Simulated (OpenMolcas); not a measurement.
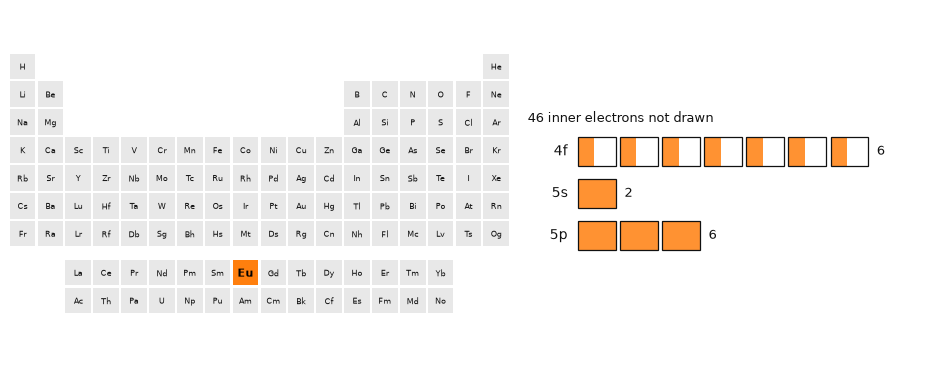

Left, the place of europium in the periodic table; right, the outer shells of the leading configuration of the lowest level: a box for each of the 2l + 1 orbitals, shaded by the share of the shell that is filled, with the electron count at the right.

Run report: Eu³⁺, multiconfigurational calculation (part 1 of 2)

System: Eu³⁺, among 8 point charges of −0.5 e at 3.26 Å, cube (Oh), whose field is part of the energies.
Method: state-averaged CASSCF, active space 6 electrons in the shell 4f, basis ANO-RCC-VDZP, DKH2 scalar Hamiltonian, spin-orbit coupling by RASSI with atomic mean-field integrals (OpenMolcas).

## Input
```
&GATEWAY
Coord
1

Eu 0.0 0.0 0.0
Basis=ANO-RCC-VDZP
Group=XYZ
NoMove
AngMom=0.0 0.0 0.0
AMFI
XField
4 Angstrom 0
1.882162 1.882162 1.882162 -0.500000
1.882162 1.882162 -1.882162 -0.500000
1.882162 -1.882162 1.882162 -0.500000
1.882162 -1.882162 -1.882162 -0.500000
&SEWARD
&RASSCF
FileOrb=start.orb
Symmetry=1
Spin=7
nActEl=6 0 0
Inactive=15 12
Ras2=0 7
CIRoot=7 7 1
SDav=7
CIMx=300
Iter=120 100
PrWF=0.3
OrbListing=Nothing
MaxOrb=0
>>> COPY $Project.JobIph JOB001
&RASSCF
FileOrb=start.orb
Symmetry=1
Spin=5
nActEl=6 0 0
Inactive=15 12
Ras2=0 7
CIRoot=140 140 1
SDav=140
CIMx=300
Iter=120 100
PrWF=0.3
OrbListing=Nothing
MaxOrb=0
CIOnly
>>> COPY $Project.JobIph JOB002
&RASSCF
FileOrb=start.orb
Symmetry=1
Spin=3
nActEl=6 0 0
Inactive=15 12
Ras2=0 7
CIRoot=162 162 1
SDav=588
CIMx=300
Iter=120 100
PrWF=0.3
OrbListing=Nothing
MaxOrb=0
CIOnly
>>> COPY $Project.JobIph JOB003
&RASSI
NrOfJobIphs=3 7 77 3
1 2 3 4 5 6 7
1 2 3 4 5 6 7 8 9 10 11 12 13 14 15 16 17 18 19 20 21 22 23 24 25 26 27
28 29 30 31 32 33 34 35 36 37 38 39 40 41 42 43 44 45 46 47 48 49 50 51
52 53 54 55 56 57 58 59 60 61 62 63 64 65 66 67 68 69 70 71 72 73 74 75
76 77
1 2 3
IphNames
JOB001
JOB002
JOB003
EJob
SpinOrbit
DIPRint=1.0
SOCoupling=1000.0
Subsets=2
Property=9
'ANGMOM' 1 'ANGMOM' 2 'ANGMOM' 3 'MLTPL  1' 1 'MLTPL  1' 2 'MLTPL  1' 3
'AMFI' 1 'AMFI' 2 'AMFI' 3
SOProperty=3
'ANGMOM' 1 'ANGMOM' 2 'ANGMOM' 3
```

The file start.orb holds starting orbitals from an earlier step. A driver script formed the levels outside the program, from RASSI's spin-orbit matrix and the active-space energies, averaged over the components of each term or state.

Hardware: 1 thread of Arm Neoverse V1, 24 GiB of memory available, shared host.

Run as:
```bash
OMP_NUM_THREADS=1 MOLCAS_MEM=2252 MOLCAS_PROJECT=a pymolcas a.inp > a.log  # once for each step of the input, in one work folder
```

## Log (extracts)
```
--- SEWARD ---
Basis set label: EU.ANO-RCC...7S6P4D2F1G.

      Electronic valence basis set:
      ------------------
      Associated Effective Charge  63.000000 au
      Associated Actual Charge     63.000000 au
      Nuclear Model: Point charge

      Shell  nPrim  nBasis  Cartesian Spherical Contaminant
         s      25       7        X
         p      22       6        X
         d      15       4                 X
         f      11       2                 X
         g       4       1                 X
                  Relativistic Douglas-Kroll-Hess integrals:
                    - DKH order of Hamiltonian: 2
                    - DKH order of Properties : 0
                  Atomic mean-field integrals
--- RASSCF ---
Wave function specifications:
      -----------------------------

      Number of closed shell electrons          54
      Number of electrons in active shells       6
      Max number of holes in RAS1 space          0
      Max nr of electrons in RAS3 space          0
      Number of inactive orbitals               27
      Number of active orbitals                  7
      Number of secondary orbitals              34
      Spin quantum number                      3.0
      State symmetry                             1
Orbital specifications:
      -----------------------

      Symmetry species                           1   2
                                                ag  au
      Frozen orbitals                            0   0
      Inactive orbitals                         15  12
      Active orbitals                            0   7
      RAS1 orbitals                              0   0
      RAS2 orbitals                              0   7
      RAS3 orbitals                              0   0
      Secondary orbitals                        21  13
      Deleted orbitals                           0   0
      Number of basis functions                 36  32
      Number of CSFs                             7
      Number of root(s) required                 7
      Iter CI   SX   CI       RASSCF       Energy    max ROT     max BLB   max BLB  Level Ln srch  Step   QN
          iter iter root      energy       change     param      element    value   shift minimum  type update
 Nr of preliminary CI iterations:   1
      Total energies have been shifted. Add               -10000.00 au
        1   1    7    0  -835.31456343    0.00E+00  -9.29E-02   10  23 2 -2.94E-01*  0.00   0.00    SX    NO
        2   1    7    0  -835.42193646   -1.07E-01* -7.52E-02   14  27 1 -1.48E-01*  0.17   0.00    SX    NO
        3   1    7    0  -835.44695547   -2.50E-02* -5.58E-02    9  25 2  1.08E-01*  0.00   0.00    SX    NO
        4   1    7    0  -835.45660997   -9.65E-03* -4.57E-02   10  23 2  8.25E-02*  0.10   0.00    SX    NO
        5   1    7    0  -835.46272377   -6.11E-03* -1.82E-02    9  25 2  6.62E-02*  0.00   0.56    LS   YES
        6   1    6    0  -835.47410513   -1.14E-02* -2.39E-03    9  25 2  7.10E-03*  0.00   1.11    QN   YES
        7   1    6    0  -835.47422359   -1.18E-04*  2.93E-04   11  24 2  3.77E-04*  0.00   0.96    QN   YES
        8   1    5    0  -835.47422382   -2.32E-07* -1.80E-04   16  22 2  1.09E-04*  0.00   0.77    QN   YES
        9   1    5    0  -835.47422387   -4.50E-08* -3.74E-05   11  24 2 -4.37E-05   0.00   0.74    QN   YES
       10   1    4    0  -835.47422388   -8.19E-09  -1.37E-06   11  24 2  4.86E-06   0.00   0.96    QN   YES
      Convergence after 10 iterations
       11   1    4    0  -835.47422388   -4.91E-11  -1.37E-06   16  29 2  1.98E-07   0.00   0.96    QN   YES
      Natural orbitals and occupation numbers for root  1
      sym 2:   1.000000   0.000000   1.000000   1.000000   1.000000   1.000000   1.000000
      Natural orbitals and occupation numbers for root  2
      sym 2:   1.000000   1.000000   1.000000   1.000000   1.000000   0.000000   1.000000
      Natural orbitals and occupation numbers for root  3
      sym 2:   0.000000   1.000000   1.000000   1.000000   1.000000   1.000000   1.000000
::    RASSCF root number  1 Total energy: -10835.47439434
::    RASSCF root number  2 Total energy: -10835.47421736
::    RASSCF root number  3 Total energy: -10835.47421736
::    RASSCF root number  4 Total energy: -10835.47421736
::    RASSCF root number  5 Total energy: -10835.47417357
::    RASSCF root number  6 Total energy: -10835.47417357
::    RASSCF root number  7 Total energy: -10835.47417357
--- RASSCF ---
Wave function specifications:
      -----------------------------

      Number of closed shell electrons          54
      Number of electrons in active shells       6
      Max number of holes in RAS1 space          0
      Max nr of electrons in RAS3 space          0
      Number of inactive orbitals               27
      Number of active orbitals                  7
      Number of secondary orbitals              34
      Spin quantum number                      2.0
      State symmetry                             1
Orbital specifications:
      -----------------------

      Symmetry species                           1   2
                                                ag  au
      Frozen orbitals                            0   0
      Inactive orbitals                         15  12
      Active orbitals                            0   7
      RAS1 orbitals                              0   0
      RAS2 orbitals                              0   7
      RAS3 orbitals                              0   0
      Secondary orbitals                        21  13
      Deleted orbitals                           0   0
      Number of basis functions                 36  32
      Number of CSFs                           140
      Number of root(s) required               140
      Iter CI   SX   CI       RASSCF       Energy    max ROT     max BLB   max BLB  Level Ln srch  Step   QN
          iter iter root      energy       change     param      element    value   shift minimum  type update
 Nr of preliminary CI iterations:   1
        1   1    0    0-10835.25098099    0.00E+00   0.00E+00   16  29 2 -1.73E-02*  0.00   0.00    SX    NO
      Natural orbitals and occupation numbers for root  1
      sym 2:   0.811024   0.817541   0.950823   0.950796   0.830827   0.821583   0.817405
      Natural orbitals and occupation numbers for root  2
      sym 2:   0.925313   0.817541   0.778030   0.778633   0.881428   0.903960   0.915095
      Natural orbitals and occupation numbers for root  3
      sym 2:   0.778032   0.879654   0.819860   0.777999   0.910845   0.909036   0.924574
::    RASSCF root number  1 Total energy: -10835.36366841
::    RASSCF root number  2 Total energy: -10835.36366841
::    RASSCF root number  3 Total energy: -10835.36364411
::    RASSCF root number  4 Total energy: -10835.36364411
::    RASSCF root number  5 Total energy: -10835.36364411
::    RASSCF root number  6 Total energy: -10835.34782036
::    RASSCF root number  7 Total energy: -10835.34782036
::    RASSCF root number  8 Total energy: -10835.34782009
::    RASSCF root number  9 Total energy: -10835.34782009
::    RASSCF root number 10 Total energy: -10835.34782009
::    RASSCF root number 11 Total energy: -10835.34781956
::    RASSCF root number 12 Total energy: -10835.34771008
::    RASSCF root number 13 Total energy: -10835.34771008
::    RASSCF root number 14 Total energy: -10835.34771008
::    RASSCF root number 15 Total energy: -10835.34770062
::    RASSCF root number 16 Total energy: -10835.34770062
::    RASSCF root number 17 Total energy: -10835.34770062
::    RASSCF root number 18 Total energy: -10835.34766645
::    RASSCF root number 19 Total energy: -10835.34766645
::    RASSCF root number 20 Total energy: -10835.34766098
::    RASSCF root number 21 Total energy: -10835.34766098
::    RASSCF root number 22 Total energy: -10835.34766098
::    RASSCF root number 23 Total energy: -10835.34197578
::    RASSCF root number 24 Total energy: -10835.34197578
::    RASSCF root number 25 Total energy: -10835.34197578
::    RASSCF root number 26 Total energy: -10835.34194080
::    RASSCF root number 27 Total energy: -10835.34194080
::    RASSCF root number 28 Total energy: -10835.34191881
::    RASSCF root number 29 Total energy: -10835.34191881
::    RASSCF root number 30 Total energy: -10835.34191881
--- RASSCF ---
Wave function specifications:
      -----------------------------

      Number of closed shell electrons          54
      Number of electrons in active shells       6
      Max number of holes in RAS1 space          0
      Max nr of electrons in RAS3 space          0
      Number of inactive orbitals               27
      Number of active orbitals                  7
      Number of secondary orbitals              34
      Spin quantum number                      1.0
      State symmetry                             1
Orbital specifications:
      -----------------------

      Symmetry species                           1   2
                                                ag  au
      Frozen orbitals                            0   0
      Inactive orbitals                         15  12
      Active orbitals                            0   7
      RAS1 orbitals                              0   0
      RAS2 orbitals                              0   7
      RAS3 orbitals                              0   0
      Secondary orbitals                        21  13
      Deleted orbitals                           0   0
      Number of basis functions                 36  32
      Number of CSFs                           588
      Number of root(s) required               162
      Iter CI   SX   CI       RASSCF       Energy    max ROT     max BLB   max BLB  Level Ln srch  Step   QN
          iter iter root      energy       change     param      element    value   shift minimum  type update
 Nr of preliminary CI iterations:   1
        1   1    0    0-10835.24341677    0.00E+00   0.00E+00   16  29 2 -1.85E-02*  0.00   0.00    SX    NO
      Natural orbitals and occupation numbers for root  1
      sym 2:   0.864694   0.850215   0.856974   0.861791   0.854352   0.859046   0.852928
      Natural orbitals and occupation numbers for root  2
      sym 2:   0.854998   0.852346   0.854548   0.851431   0.863865   0.859142   0.863670
      Natural orbitals and occupation numbers for root  3
      sym 2:   0.852994   0.850096   0.864720   0.861786   0.856894   0.858941   0.854569
::    RASSCF root number  1 Total energy: -10835.27026890
::    RASSCF root number  2 Total energy: -10835.27026890
::    RASSCF root number  3 Total energy: -10835.27026890
::    RASSCF root number  4 Total energy: -10835.26482541
::    RASSCF root number  5 Total energy: -10835.26482541
::    RASSCF root number  6 Total energy: -10835.26482541
::    RASSCF root number  7 Total energy: -10835.26481804
::    RASSCF root number  8 Total energy: -10835.26481804
::    RASSCF root number  9 Total energy: -10835.26481708
::    RASSCF root number 10 Total energy: -10835.26481708
::    RASSCF root number 11 Total energy: -10835.26481708
::    RASSCF root number 12 Total energy: -10835.26481628
::    RASSCF root number 13 Total energy: -10835.26480580
::    RASSCF root number 14 Total energy: -10835.26480580
::    RASSCF root number 15 Total energy: -10835.26480580
::    RASSCF root number 16 Total energy: -10835.26478258
::    RASSCF root number 17 Total energy: -10835.26478258
::    RASSCF root number 18 Total energy: -10835.26478258
::    RASSCF root number 19 Total energy: -10835.26478244
::    RASSCF root number 20 Total energy: -10835.26478244
::    RASSCF root number 21 Total energy: -10835.26476490
::    RASSCF root number 22 Total energy: -10835.26476490
::    RASSCF root number 23 Total energy: -10835.26476490
::    RASSCF root number 24 Total energy: -10835.26476242
::    RASSCF root number 25 Total energy: -10835.26476242
::    RASSCF root number 26 Total energy: -10835.26476242
::    RASSCF root number 27 Total energy: -10835.26048294
::    RASSCF root number 28 Total energy: -10835.26048294
::    RASSCF root number 29 Total energy: -10835.26048294
::    RASSCF root number 30 Total energy: -10835.26047556
--- RASSI ---
SPIN-FREE ENERGIES:
  (Shifted by EMIN (a.u.) =     -10835.4743943441)

 SF State       Relative EMIN(au)   Rel lowest level(eV)    D:o, cm**(-1)      L_eff

     1             0.0000000000        0.0000000000              0.0000         3.0
     2             0.0001769814        0.0048159090             38.8429         3.0
     3             0.0001769814        0.0048159090             38.8429         3.0
     4             0.0001769814        0.0048159090             38.8429         3.0
     5             0.0002207771        0.0060076503             48.4550         3.0
     6             0.0002207771        0.0060076503             48.4550         3.0
     7             0.0002207771        0.0060076503             48.4550         3.0
     8             0.1107259310        3.0130060758          24301.5329         2.0
     9             0.1107259310        3.0130060758          24301.5329         2.0
    10             0.1107502385        3.0136675174          24306.8678         2.0
    11             0.1107502385        3.0136675174          24306.8678         2.0
    12             0.1107502385        3.0136675174          24306.8678         2.0
    13             0.1265739889        3.4442537008          27779.7796         8.0
    14             0.1265739889        3.4442537008          27779.7796         8.0
    15             0.1265742555        3.4442609562          27779.8381         8.0
    16             0.1265742555        3.4442609562          27779.8381         8.0
    17             0.1265742555        3.4442609562          27779.8381         8.0
    18             0.1265747833        3.4442753167          27779.9539         8.0
    19             0.1266842627        3.4472544049          27803.9819         8.0
    20             0.1266842627        3.4472544049          27803.9819         8.0
    21             0.1266842627        3.4472544049          27803.9819         8.0
    22             0.1266937247        3.4475118777          27806.0585         8.0
    23             0.1266937247        3.4475118777          27806.0585         8.0
    24             0.1266937247        3.4475118777          27806.0585         8.0
    25             0.1267278977        3.4484417712          27813.5586         8.0
    26             0.1267278977        3.4484417712          27813.5586         8.0
    27             0.1267333646        3.4485905338          27814.7585         8.0
    28             0.1267333646        3.4485905338          27814.7585         8.0
    29             0.1267333646        3.4485905338          27814.7585         8.0
    30             0.1324185666        3.6032927620          29062.5161         4.0
    31             0.1324185666        3.6032927620          29062.5161         4.0
    32             0.1324185666        3.6032927620          29062.5161         4.0
    33             0.1324535407        3.6042444554          29070.1920         4.0
    34             0.1324535407        3.6042444554          29070.1920         4.0
    35             0.1324755332        3.6048429024          29075.0188         4.0
    36             0.1324755332        3.6048429024          29075.0188         4.0
    37             0.1324755332        3.6048429024          29075.0188         4.0
    38             0.1325064909        3.6056853035          29081.8132         4.0
    39             0.1529716627        4.1625709975          33573.3993         5.0
    40             0.1529716627        4.1625709975          33573.3993         5.0
Eigenvalues of complex Hamiltonian:
   -----------------------------------
  (Shifted by EMIN (a.u.) =     -10835.4743943441)

 SO State       Relative EMIN(au)   Rel lowest level(eV)    D:o, cm**(-1)     J-value
```

(Continued in part 2.) Outcome of the run: converged.

The OpenMolcas run behind this needed 64 s (wall time) on one thread of Arm Neoverse V1. The machine was shared with other jobs.
